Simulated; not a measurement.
# SnO: geometry relaxation (part 1 of 2)

System: SnO (slab, 8 atoms in the cell).
Method: DFT PBE+D3(BJ), scalar-relativistic, plane waves, PAW, PAW set soft_1, no spin polarisation.

The structure derives from an entry of the Crystallography Open Database. The input holds or restrains some coordinates. Forces given for the steps count only the free coordinates.

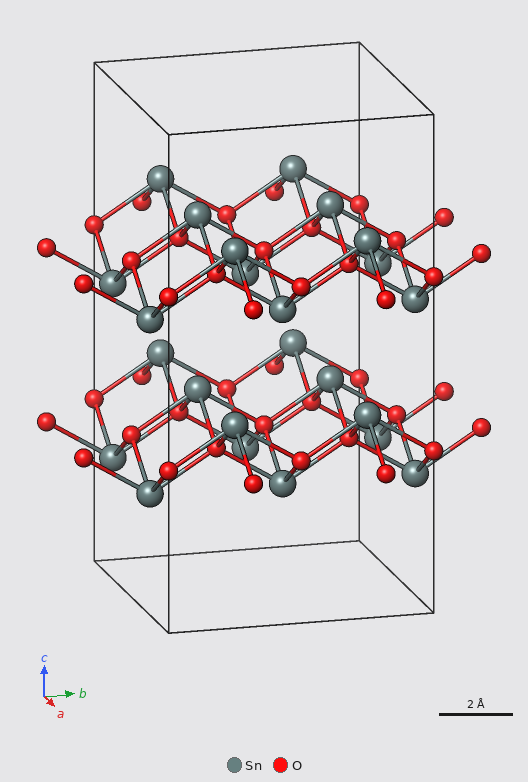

*The starting structure (ball-and-stick view of the 2 × 2 repeat of the cell, with the vacuum cut short, seen slightly off an axis; bonded neighbours outside the cell are drawn too). An atom can appear more than once, as a periodic image.*

Near neighbours in the periodic cell (some may lie outside the picture): Sn has 4 O at 2.24 Å; O has 4 Sn at 2.24 Å.

## Input
```yaml
crystal:
  lattice:
    - [3.820171348, 0.0, 0.0]
    - [0.0, 3.820171348, 0.0]
    - [0.0, 0.0, 22.2260704682]
  atoms:
    - { symbol: Sn, position: [0.5, 0.0, 0.2024649389] }
    - { symbol: O, position: [0.0, 0.0, 0.2552876519] }
    - { symbol: O, position: [0.5, 0.5, 0.2555029604] }
    - { symbol: Sn, position: [0.0, 0.5, 0.3081487116] }
    - { symbol: Sn, position: [0.5, 1.0, 0.4284716399] }
    - { symbol: O, position: [1.0, 1.0, 0.4811162749] }
    - { symbol: O, position: [0.5, 0.5, 0.4813315256] }
    - { symbol: Sn, position: [1.0, 0.5, 0.5341512693] }
basis:
  ecutwfc: 420
kpoints:
  mp_grid: { grid: [7, 7, 1] }
hamiltonian:
  xc: pbe
  pseudopotentials: { kind: paw, paw: { folder: soft_1 } }
  dispersion: d3bj
scf:
  occupations: { method: gaussian, width: 0.05 }
output:
  forces: true
  eigenvalues: true
relax:
  adjacent_minimum: "off"
  f_tol: 0.003
  max_steps: 20
  constraints: [{ site: 0 }, { sites: [1, 2, 3, 4, 5, 6, 7], fix: xy }]
efield:
  axis: 3
  dipole_correction: true
  ramp_width: 0.04
```

Hardware: 1 thread of Arm Neoverse V2, 24 GiB of memory available, shared host.

Run as:
```bash
dft run input.yaml --threads 1 --pin off --max-ram 3072MiB --backend cpu --events-out ev --progress --plain --runs-dir out
```

## Output
```
Engine: dft, aarch64-unknown-linux-gnu
Pseudopotentials: kind: paw
Pseudopotential: Sn, paw, valence charge 14, recommended cutoff 420 eV (normal), [file]
Pseudopotential: O, paw, valence charge 6, recommended cutoff 420 eV (normal), [file]
Functional definition: PBE
  parameter kappa = 0.804
  parameter beta = 0.06672455060314922
  exchange = pbe_x(kappa = kappa, mu = beta*pi^2/3)
  correlation = pbe_c(beta = beta)
Crystal: 8 atoms, lattice volume = 324.361 Å³
Basis set: ecut = 420 eV, 6355 PW (Γ), exchange–correlation on 54×54×300 points (8 copies of the dense FFT grid, shifted against one another)
Bands: 48, of which v1, the nominal top of the filled ones, is band 40 counted from 1 (39 counted from 0)
Symmetry: 4 space group operations
k-points: 16 of 49
Non-local potential: Sn, projectors of the file, l = 0: 2, l = 1: 2, l = 2: 2, l = 3: 1
Non-local potential: O, projectors of the file, l = 0: 2, l = 1: 2, l = 2: 1
PAW form: soft (Blöchl's): semilocal exchange-correlation on the pseudo side does not see the compensation charge
PAW one-centre angular grid: Sn, 590 points (default); XC on 64 Gauss nodes
PAW one-centre angular grid: O, 110 points (default); XC on 64 Gauss nodes
Initial density: superposition of atomic densities (neutral atoms: chi_scale 0, normalization atom)
Initial wavefunctions: pseudopotential atomic-orbital guess
Functional: x = pbe(κ = 0.804, μ = 0.2195149727645171), c = pbe(β = 0.06672455060314922)
SCF iter   1: F=—  HF=-26376.230688 eV  |F-HF|=—  |Δ(HF+E_count)|=         —  Δρ=9.15e-2  dr2=3.16e1  ethr=3.10e-3  p=0.000 e·Å  D=2.53e-7 V/Å  ΔV_dip=-0.00 eV  dr2_dipole=1.37e-10  V_vac-E_F(+/−)=5.77/5.77 eV  ⟨swp⟩=7.0  Hψ=3040  notcnv=0
efield: sawtooth ramp at fractional position 0.8483 (placed from the atoms, in the widest stretch of the axis that holds none; the zero of the levels goes with the place), width 0.0400; the density the first Hamiltonian is built on has a dipole p = 0.000 e·Å; the dipole correction subtracts the counter field D = 2.53e-7 V/Å, which shifts the + side's vacuum level by -0.00 eV against the − side's; the planar-averaged density in the ramp window peaks in size at 2.9e-6 e/Å³
preconditioner: auto → Resta (q_TF=auto, 2.161 Å⁻¹)  ε∞=2.0  [insulator: Δε(μ)=2.465 eV  Ē_g=18.213 eV  σ=0.050 eV  W_gap=1.00  n_scr=50 (ndim 8)  ℏωp=18.4 eV  f_vac=0.509  D(μ)=0.00/eV (n_scr^D=0)  ε∞_Penn≈2.0  vacuum switching on, ρ_ref=2.4e-2 e/Å³]
SCF iter   2: F=—  HF=-26370.266965 eV  |F-HF|=—  |Δ(HF+E_count)|=    5.96e0  Δρ=6.29e-2  dr2=9.20e0  ethr=3.10e-3  p=-0.000 e·Å  D=-8.46e-7 V/Å  ΔV_dip=0.00 eV  dr2_dipole=5.58e-9  V_vac-E_F(+/−)=3.07/3.07 eV  ⟨swp⟩=4.8  Hψ=2040  notcnv=0  defer=50
SCF iter   3: F=—  HF=-26368.500067 eV  |F-HF|=—  |Δ(HF+E_count)|=    1.77e0  Δρ=1.40e-2  dr2=5.48e-1  ethr=3.10e-3  p=-0.000 e·Å  D=-8.57e-6 V/Å  ΔV_dip=0.00 eV  dr2_dipole=1.46e-10  V_vac-E_F(+/−)=4.17/4.17 eV  ⟨swp⟩=3.1  Hψ=1379  notcnv=0  defer=46
SCF iter   4: F=—  HF=-26368.464228 eV  |F-HF|=—  |Δ(HF+E_count)|=   3.58e-2  Δρ=4.96e-3  dr2=1.90e-1  ethr=6.85e-4  p=0.000 e·Å  D=1.59e-5 V/Å  ΔV_dip=-0.00 eV  dr2_dipole=4.47e-8  V_vac-E_F(+/−)=3.40/3.41 eV  ⟨swp⟩=3.1  Hψ=1226  notcnv=0  defer=46
SCF iter   5: F=—  HF=-26368.432462 eV  |F-HF|=—  |Δ(HF+E_count)|=   3.18e-2  Δρ=2.05e-3  dr2=2.19e-2  ethr=2.38e-4  p=-0.000 e·Å  D=-3.18e-5 V/Å  ΔV_dip=0.00 eV  dr2_dipole=3.74e-8  V_vac-E_F(+/−)=3.82/3.81 eV  ⟨swp⟩=2.9  Hψ=1107  notcnv=0  defer=47
SCF iter   6: F=—  HF=-26368.427793 eV  |F-HF|=—  |Δ(HF+E_count)|=   4.67e-3  Δρ=4.73e-4  dr2=8.49e-4  ethr=2.74e-5  p=0.000 e·Å  D=2.14e-5 V/Å  ΔV_dip=-0.00 eV  dr2_dipole=5.36e-8  V_vac-E_F(+/−)=3.84/3.84 eV  ⟨swp⟩=2.0  Hψ=1006  notcnv=0  defer=47
SCF iter   7: F=—  HF=-26368.428019 eV  |F-HF|=—  |Δ(HF+E_count)|=   2.26e-4  Δρ=2.89e-4  dr2=4.23e-4  ethr=1.06e-6  p=-0.000 e·Å  D=-1.32e-4 V/Å  ΔV_dip=0.00 eV  dr2_dipole=8.11e-7  V_vac-E_F(+/−)=3.88/3.88 eV  ⟨swp⟩=3.7  Hψ=1595  notcnv=0  defer=47
SCF iter   8: F=—  HF=-26368.427936 eV  |F-HF|=—  |Δ(HF+E_count)|=   8.24e-5  Δρ=7.58e-5  dr2=3.12e-5  ethr=5.29e-7  p=0.000 e·Å  D=2.61e-4 V/Å  ΔV_dip=-0.01 eV  dr2_dipole=3.75e-6  V_vac-E_F(+/−)=3.86/3.87 eV  ⟨swp⟩=2.0  Hψ=939  notcnv=0  defer=47
SCF iter   9: F=—  HF=-26368.427731 eV  |F-HF|=—  |Δ(HF+E_count)|=   2.05e-4  Δρ=3.51e-5  dr2=6.28e-6  ethr=3.90e-8  p=-0.000 e·Å  D=-1.08e-4 V/Å  ΔV_dip=0.00 eV  dr2_dipole=4.75e-7  V_vac-E_F(+/−)=3.87/3.86 eV  ⟨swp⟩=2.0  Hψ=1043  notcnv=0  defer=47
SCF iter  10: F=—  HF=-26368.427730 eV  |F-HF|=—  |Δ(HF+E_count)|=   6.65e-7  Δρ=1.35e-5  dr2=9.04e-7  ethr=7.86e-9  p=-0.000 e·Å  D=-3.76e-5 V/Å  ΔV_dip=0.00 eV  dr2_dipole=4.01e-8  V_vac-E_F(+/−)=3.87/3.87 eV  ⟨swp⟩=2.2  Hψ=1059  notcnv=0  defer=47
iter 11 did not close the SCF: its close was put off until two iterations running show no level that it waits for move by more than its bar (scf_convergence_deferred on its scf_iter line)
SCF iter  11: F=-26368.427730 eV  HF=-26368.427730 eV  |F-HF|=2.29e-8  |Δ(HF+E_count)|=   3.87e-8  Δρ=3.29e-6  dr2=4.54e-8  ethr=2.81e-10  p=-0.000 e·Å  D=-1.84e-5 V/Å  ΔV_dip=0.00 eV  dr2_dipole=3.21e-9  V_vac-E_F(+/−)=3.87/3.87 eV  ⟨swp⟩=15.8  Hψ=4069  notcnv=0
iter 12 did not close the SCF: its close was put off until two iterations running show no level that it waits for move by more than its bar (scf_convergence_deferred on its scf_iter line)
SCF iter  12: F=-26368.427730 eV  HF=-26368.427730 eV  |F-HF|=1.18e-8  |Δ(HF+E_count)|=   9.23e-9  Δρ=2.20e-6  dr2=1.43e-8  ethr=5.68e-11  p=-0.000 e·Å  D=-1.19e-5 V/Å  ΔV_dip=0.00 eV  dr2_dipole=9.21e-11  V_vac-E_F(+/−)=3.87/3.87 eV  ⟨swp⟩=3.5  Hψ=2584  notcnv=0
SCF iter  13: F=-26368.427730 eV  HF=-26368.427730 eV  |F-HF|=3.27e-11  |Δ(HF+E_count)|=   2.01e-9  Δρ=2.22e-7  dr2=1.94e-10  ethr=1.78e-11  p=-0.000 e·Å  D=-1.05e-5 V/Å  ΔV_dip=0.00 eV  dr2_dipole=1.06e-12  V_vac-E_F(+/−)=3.87/3.87 eV  ⟨swp⟩=2.6  Hψ=2065  notcnv=0
SCF 1 converged in 13 iterations: F = -26368.427730 eV  dr2 = 1.94e-10
  greatest PAW one-centre occupation: 0.993 electrons in one spin orbital (limit 2), on the Sn atom at site 7 (counted from 0), in its partial waves of l = 2
relax step   1: F+E_penalty+E_count = -26368.42773029 eV  Δ(F+E_penalty+E_count) = +0.000e0 eV  max|allowed force component| = 1.065e-1 eV/Å  Δτ_max = 0.0000 Å  (13 SCF iters, dr2 threshold 2.25e-7 eV, accepted)
Initial density: handed on by an earlier stage of this run
Initial wavefunctions: those handed on with the density
iter 1 solved again at ethr=3.98e-4 eV; its pass at ethr=3.10e-3 eV (dr2=3.18e-1 eV) is discarded
SCF iter   1: F=—  HF=-26368.526684 eV  |F-HF|=—  |Δ(HF+E_count)|=         —  Δρ=9.20e-3  dr2=3.19e-1  ethr=3.98e-4  p=-0.000 e·Å  D=-1.05e-5 V/Å  ΔV_dip=0.00 eV  dr2_dipole=2.28e-4  V_vac-E_F(+/−)=3.99/3.99 eV  ⟨swp⟩=1.6  Hψ=3210  notcnv=0  defer=43
efield: sawtooth ramp at fractional position 0.8483 (handed on by an earlier solve), width 0.0400; the density the first Hamiltonian is built on has a dipole p = -0.000 e·Å; the dipole correction subtracts the counter field D = -1.05e-5 V/Å, which shifts the + side's vacuum level by +0.00 eV against the − side's; the planar-averaged density in the ramp window peaks in size at 2.3e-6 e/Å³
preconditioner: auto → Resta (q_TF=auto, 2.161 Å⁻¹)  ε∞=2.1  [insulator: Δε(μ)=1.188 eV  Ē_g=17.734 eV  σ=0.050 eV  W_gap=1.00  n_scr=50 (ndim 8)  ℏωp=18.4 eV  f_vac=0.535  D(μ)=0.00/eV (n_scr^D=0)  ε∞_Penn≈2.1  vacuum switching on, ρ_ref=2.3e-2 e/Å³]
SCF iter   2: F=—  HF=-26368.445646 eV  |F-HF|=—  |Δ(HF+E_count)|=   8.10e-2  Δρ=4.51e-3  dr2=5.94e-2  ethr=3.98e-4  p=0.005 e·Å  D=2.65e-3 V/Å  ΔV_dip=-0.06 eV  dr2_dipole=1.68e-5  V_vac-E_F(+/−)=3.79/3.85 eV  ⟨swp⟩=2.2  Hψ=1066  notcnv=0  defer=43
SCF iter   3: F=—  HF=-26368.443230 eV  |F-HF|=—  |Δ(HF+E_count)|=   2.42e-3  Δρ=3.22e-3  dr2=3.72e-2  ethr=7.42e-5  p=-0.002 e·Å  D=-1.13e-3 V/Å  ΔV_dip=0.03 eV  dr2_dipole=4.09e-4  V_vac-E_F(+/−)=4.01/3.98 eV  ⟨swp⟩=2.1  Hψ=1128  notcnv=0  defer=45
SCF iter   4: F=—  HF=-26368.438402 eV  |F-HF|=—  |Δ(HF+E_count)|=   4.83e-3  Δρ=1.05e-3  dr2=3.10e-3  ethr=4.65e-5  p=-0.009 e·Å  D=-5.11e-3 V/Å  ΔV_dip=0.11 eV  dr2_dipole=4.57e-4  V_vac-E_F(+/−)=3.99/3.87 eV  ⟨swp⟩=2.0  Hψ=1192  notcnv=0  defer=45
SCF iter   5: F=—  HF=-26368.438587 eV  |F-HF|=—  |Δ(HF+E_count)|=   1.85e-4  Δρ=3.46e-4  dr2=7.04e-4  ethr=3.87e-6  p=0.001 e·Å  D=4.18e-4 V/Å  ΔV_dip=-0.01 eV  dr2_dipole=1.86e-4  V_vac-E_F(+/−)=3.90/3.91 eV  ⟨swp⟩=2.0  Hψ=988  notcnv=0  defer=45
SCF iter   6: F=—  HF=-26368.438380 eV  |F-HF|=—  |Δ(HF+E_count)|=   2.07e-4  Δρ=1.26e-4  dr2=6.33e-5  ethr=8.80e-7  p=-0.003 e·Å  D=-1.49e-3 V/Å  ΔV_dip=0.03 eV  dr2_dipole=1.31e-7  V_vac-E_F(+/−)=3.93/3.90 eV  ⟨swp⟩=2.0  Hψ=948  notcnv=0  defer=45
SCF iter   7: F=—  HF=-26368.438383 eV  |F-HF|=—  |Δ(HF+E_count)|=   2.60e-6  Δρ=4.26e-5  dr2=5.97e-6  ethr=7.91e-8  p=-0.003 e·Å  D=-1.53e-3 V/Å  ΔV_dip=0.03 eV  dr2_dipole=1.23e-11  V_vac-E_F(+/−)=3.93/3.90 eV  ⟨swp⟩=2.0  Hψ=988  notcnv=0  defer=45
SCF iter   8: F=—  HF=-26368.438386 eV  |F-HF|=—  |Δ(HF+E_count)|=   3.33e-6  Δρ=2.26e-5  dr2=1.76e-6  ethr=7.46e-9  p=-0.003 e·Å  D=-1.40e-3 V/Å  ΔV_dip=0.03 eV  dr2_dipole=1.80e-7  V_vac-E_F(+/−)=3.93/3.90 eV  ⟨swp⟩=2.3  Hψ=1344  notcnv=0  defer=45
SCF iter   9: F=-26368.438386 eV  HF=-26368.438386 eV  |F-HF|=3.21e-8  |Δ(HF+E_count)|=   4.23e-8  Δρ=5.59e-6  dr2=9.89e-8  ethr=8.86e-10  p=-0.003 e·Å  D=-1.49e-3 V/Å  ΔV_dip=0.03 eV  dr2_dipole=6.24e-9  V_vac-E_F(+/−)=3.93/3.90 eV  ⟨swp⟩=14.4  Hψ=3805  notcnv=0
SCF 2 converged in 9 iterations: F = -26368.438386 eV  dr2 = 9.89e-8
relax step   2: F+E_penalty+E_count = -26368.43838628 eV  Δ(F+E_penalty+E_count) = -1.066e-2 eV  max|allowed force component| = 2.038e-1 eV/Å  Δτ_max = 0.1949 Å  (9 SCF iters, dr2 threshold 7.09e-7 eV, accepted)
SCF iter   1: F=—  HF=-26368.442213 eV  |F-HF|=—  |Δ(HF+E_count)|=         —  Δρ=6.61e-4  dr2=1.96e-3  ethr=1.97e-5  p=-0.003 e·Å  D=-1.49e-3 V/Å  ΔV_dip=0.03 eV  dr2_dipole=2.17e-5  V_vac-E_F(+/−)=3.91/3.87 eV  ⟨swp⟩=3.0  Hψ=1536  notcnv=0  defer=45
efield: sawtooth ramp at fractional position 0.8483 (handed on by an earlier solve), width 0.0400; the density the first Hamiltonian is built on has a dipole p = -0.003 e·Å; the dipole correction subtracts the counter field D = -1.49e-3 V/Å, which shifts the + side's vacuum level by +0.03 eV against the − side's; the planar-averaged density in the ramp window peaks in size at 2.5e-6 e/Å³
preconditioner: auto → Resta (q_TF=auto, 2.161 Å⁻¹)  ε∞=2.1  [insulator: Δε(μ)=1.250 eV  Ē_g=17.744 eV  σ=0.050 eV  W_gap=1.00  n_scr=50 (ndim 8)  ℏωp=18.4 eV  f_vac=0.533  D(μ)=0.00/eV (n_scr^D=0)  ε∞_Penn≈2.1  vacuum switching on, ρ_ref=2.3e-2 e/Å³]
SCF iter   2: F=—  HF=-26368.441482 eV  |F-HF|=—  |Δ(HF+E_count)|=   7.31e-4  Δρ=3.48e-4  dr2=3.42e-4  ethr=2.45e-6  p=-0.000 e·Å  D=-1.43e-4 V/Å  ΔV_dip=0.00 eV  dr2_dipole=2.96e-6  V_vac-E_F(+/−)=3.92/3.91 eV  ⟨swp⟩=2.1  Hψ=1114  notcnv=0  defer=45
SCF iter   3: F=—  HF=-26368.441441 eV  |F-HF|=—  |Δ(HF+E_count)|=   4.01e-5  Δρ=1.88e-4  dr2=1.42e-4  ethr=4.28e-7  p=-0.002 e·Å  D=-1.07e-3 V/Å  ΔV_dip=0.02 eV  dr2_dipole=7.89e-6  V_vac-E_F(+/−)=3.91/3.89 eV  ⟨swp⟩=2.0  Hψ=1041  notcnv=0  defer=45
SCF iter   4: F=—  HF=-26368.441419 eV  |F-HF|=—  |Δ(HF+E_count)|=   2.20e-5  Δρ=6.36e-5  dr2=9.52e-6  ethr=1.78e-7  p=-0.001 e·Å  D=-4.69e-4 V/Å  ΔV_dip=0.01 eV  dr2_dipole=2.26e-9  V_vac-E_F(+/−)=3.91/3.90 eV  ⟨swp⟩=2.1  Hψ=977  notcnv=0  defer=45
SCF iter   5: F=—  HF=-26368.441420 eV  |F-HF|=—  |Δ(HF+E_count)|=   8.17e-7  Δρ=2.71e-5  dr2=2.78e-6  ethr=3.24e-9  p=-0.001 e·Å  D=-4.32e-4 V/Å  ΔV_dip=0.01 eV  dr2_dipole=2.19e-7  V_vac-E_F(+/−)=3.91/3.90 eV  ⟨swp⟩=13.5  Hψ=4005  notcnv=0
SCF iter   6: F=-26368.441420 eV  HF=-26368.441420 eV  |F-HF|=1.58e-7  |Δ(HF+E_count)|=   2.35e-7  Δρ=7.43e-6  dr2=2.54e-7  ethr=3.24e-9  p=-0.001 e·Å  D=-5.34e-4 V/Å  ΔV_dip=0.01 eV  dr2_dipole=6.02e-8  V_vac-E_F(+/−)=3.91/3.90 eV  ⟨swp⟩=6.6  Hψ=2949  notcnv=0
SCF 3 converged in 6 iterations: F = -26368.441420 eV  dr2 = 2.54e-7
relax step   3: F+E_penalty+E_count = -26368.44141988 eV  Δ(F+E_penalty+E_count) = -3.034e-3 eV  max|allowed force component| = 3.359e-2 eV/Å  Δτ_max = 0.0180 Å  (6 SCF iters, dr2 threshold 2.60e-6 eV, accepted)
SCF iter   1: F=—  HF=-26368.442409 eV  |F-HF|=—  |Δ(HF+E_count)|=         —  Δρ=6.84e-4  dr2=1.78e-3  ethr=2.76e-5  p=-0.001 e·Å  D=-5.34e-4 V/Å  ΔV_dip=0.01 eV  dr2_dipole=2.18e-5  V_vac-E_F(+/−)=3.91/3.90 eV  ⟨swp⟩=3.0  Hψ=1501  notcnv=0  defer=45
efield: sawtooth ramp at fractional position 0.8483 (handed on by an earlier solve), width 0.0400; the density the first Hamiltonian is built on has a dipole p = -0.001 e·Å; the dipole correction subtracts the counter field D = -5.34e-4 V/Å, which shifts the + side's vacuum level by +0.01 eV against the − side's; the planar-averaged density in the ramp window peaks in size at 2.1e-6 e/Å³
preconditioner: auto → Resta (q_TF=auto, 2.161 Å⁻¹)  ε∞=2.1  [insulator: Δε(μ)=1.242 eV  Ē_g=17.752 eV  σ=0.050 eV  W_gap=1.00  n_scr=50 (ndim 8)  ℏωp=18.4 eV  f_vac=0.534  D(μ)=0.00/eV (n_scr^D=0)  ε∞_Penn≈2.1  vacuum switching on, ρ_ref=2.3e-2 e/Å³]
SCF iter   2: F=—  HF=-26368.441932 eV  |F-HF|=—  |Δ(HF+E_count)|=   4.77e-4  Δρ=3.16e-4  dr2=2.91e-4  ethr=2.23e-6  p=0.001 e·Å  D=6.14e-4 V/Å  ΔV_dip=-0.01 eV  dr2_dipole=8.45e-6  V_vac-E_F(+/−)=3.90/3.91 eV  ⟨swp⟩=2.0  Hψ=1137  notcnv=0  defer=45
SCF iter   3: F=—  HF=-26368.441906 eV  |F-HF|=—  |Δ(HF+E_count)|=   2.60e-5  Δρ=1.43e-4  dr2=9.25e-5  ethr=3.63e-7  p=-0.002 e·Å  D=-1.15e-3 V/Å  ΔV_dip=0.03 eV  dr2_dipole=3.74e-5  V_vac-E_F(+/−)=3.92/3.90 eV  ⟨swp⟩=2.0  Hψ=1016  notcnv=0  defer=45
SCF iter   4: F=—  HF=-26368.441878 eV  |F-HF|=—  |Δ(HF+E_count)|=   2.80e-5  Δρ=5.09e-5  dr2=7.75e-6  ethr=1.16e-7  p=0.000 e·Å  D=1.19e-4 V/Å  ΔV_dip=-0.00 eV  dr2_dipole=1.38e-6  V_vac-E_F(+/−)=3.91/3.91 eV  ⟨swp⟩=2.0  Hψ=924  notcnv=0  defer=45
SCF iter   5: F=—  HF=-26368.441684 eV  |F-HF|=—  |Δ(HF+E_count)|=   1.94e-4  Δρ=3.77e-5  dr2=7.04e-6  ethr=9.68e-9  p=-0.000 e·Å  D=-1.10e-4 V/Å  ΔV_dip=0.00 eV  dr2_dipole=3.28e-7  V_vac-E_F(+/−)=3.91/3.91 eV  ⟨swp⟩=2.8  Hψ=1227  notcnv=0  defer=45
SCF iter   6: F=—  HF=-26368.441683 eV  |F-HF|=—  |Δ(HF+E_count)|=   1.00e-6  Δρ=6.16e-6  dr2=1.40e-7  ethr=8.80e-9  p=-0.000 e·Å  D=-5.17e-5 V/Å  ΔV_dip=0.00 eV  dr2_dipole=2.13e-10  V_vac-E_F(+/−)=3.91/3.91 eV  ⟨swp⟩=2.0  Hψ=927  notcnv=0  defer=45
SCF iter   7: F=-26368.441683 eV  HF=-26368.441683 eV  |F-HF|=3.97e-9  |Δ(HF+E_count)|=   3.25e-8  Δρ=2.76e-6  dr2=3.32e-8  ethr=8.82e-11  p=-0.000 e·Å  D=-4.59e-5 V/Å  ΔV_dip=0.00 eV  dr2_dipole=1.75e-10  V_vac-E_F(+/−)=3.91/3.91 eV  ⟨swp⟩=13.4  Hψ=3773  notcnv=0
SCF 4 converged in 7 iterations: F = -26368.441683 eV  dr2 = 3.32e-8
relax step   4: F+E_penalty+E_count = -26368.44168324 eV  Δ(F+E_penalty+E_count) = -2.634e-4 eV  max|allowed force component| = 2.607e-3 eV/Å  Δτ_max = 0.0149 Å  (7 SCF iters, dr2 threshold 7.05e-8 eV, accepted)
iter 1 solved again at ethr=4.08e-11 eV; its pass at ethr=3.10e-3 eV (dr2=3.27e-8 eV) is discarded
```

The PBE+D3(BJ) relaxation behind this (8 atoms in its input) took 2.1 min (wall time) on one thread of Arm Neoverse V2. The machine was shared, so the time is rough. The program was a development build.
